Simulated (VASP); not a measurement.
# Bands of SnBr₂ along high-symmetry lines, by element

SnBr₂, trigonal, space group P3̄m1 (No. 164); a = 4.330 Å and c = 6.560 Å. A PBEsol calculation by VASP (10 × 10 × 6 k-points). The size of the dots shows how much of each state lies on each element, as shares of the weight projected on atoms.

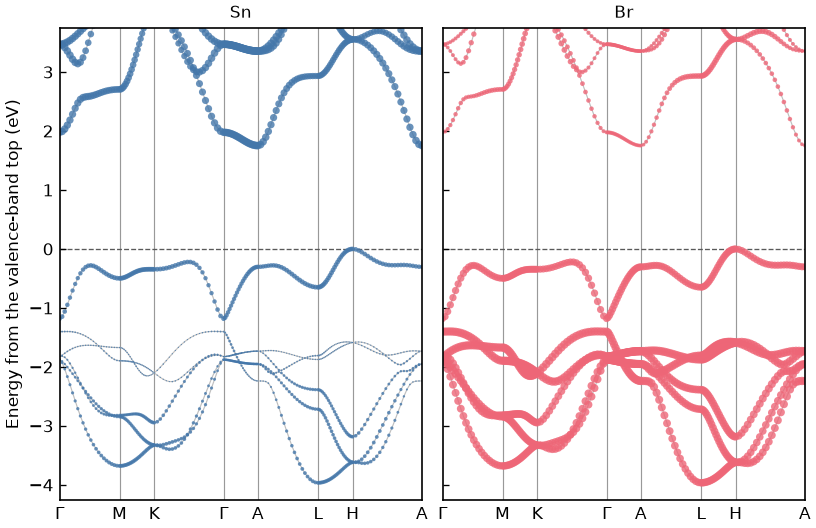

At the valence-band top, at H, 70 % of the weight lies on Br and 30 % on Sn. At the conduction-band bottom, at A, 81 % of the weight lies on Sn and 19 % on Br. Along this path the valence-band top lies at H and the conduction-band bottom at A. That makes an indirect gap of 1.75 eV. Vertical transitions start at 2.06 eV, at A. Gaps from PBEsol tend to fall short of measured ones, often by a third or more. The run leaves out spin–orbit coupling, which for Sn splits and shifts bands noticeably. Whether SnBr₂ takes this structure at room conditions isn't tested here.

Measured cost: 37 s on 4 MPI ranks of Intel Xeon 6975P-C (Granite Rapids), shared host (VASP, SCF and bands, PBEsol, SnBr2, 3 atoms, k-mesh 10×10×6, cutoff 400 eV).
